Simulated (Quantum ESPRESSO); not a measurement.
# MnO₂: crystal structure

Pyrolusite (MnO₂), tetragonal, space group P4₂/mnm (No. 136), a = 4.422 Å and c = 2.870 Å. The picture shows the structure after relaxing cell and atoms with PBE in Quantum ESPRESSO.

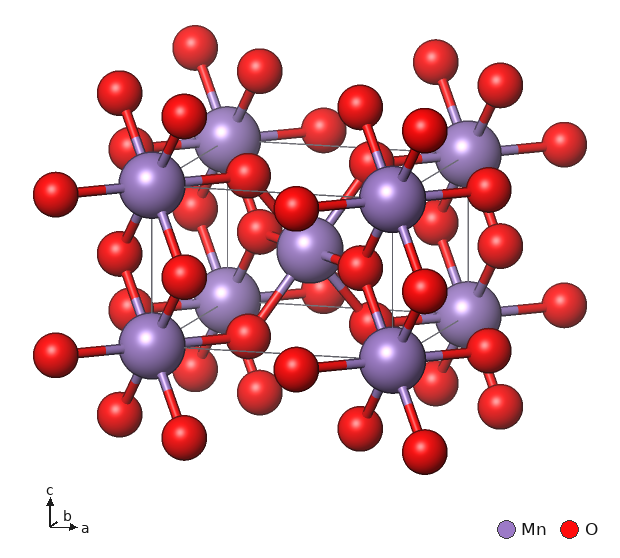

The frame is the conventional cell. Atoms beyond the cell are drawn where they complete the neighbours of those inside.

## Questions

1. By how many O atoms is Mn surrounded, and in which shape?
2. And seen from O: to which atoms is it bound?
3. Which formula do these two numbers give?

## Answers

1. Six O, at the corners of an octahedron, 1.89–1.90 Å away.
2. To three Mn.
3. Each Mn has 6 bonds to O and each O has 3 to Mn, so there are 6/3 = 2 O for each Mn: MnO₂.

Measured cost: 9.2 min on 4 MPI ranks of Arm Neoverse V1, shared host (Quantum ESPRESSO's pw.x, cell relaxation, PBE, spin-polarised, MnO2, 6 atoms, k-mesh 6×6×8, cutoff 884.4 eV).

[This study's Quantum ESPRESSO runs used version 7.5.]
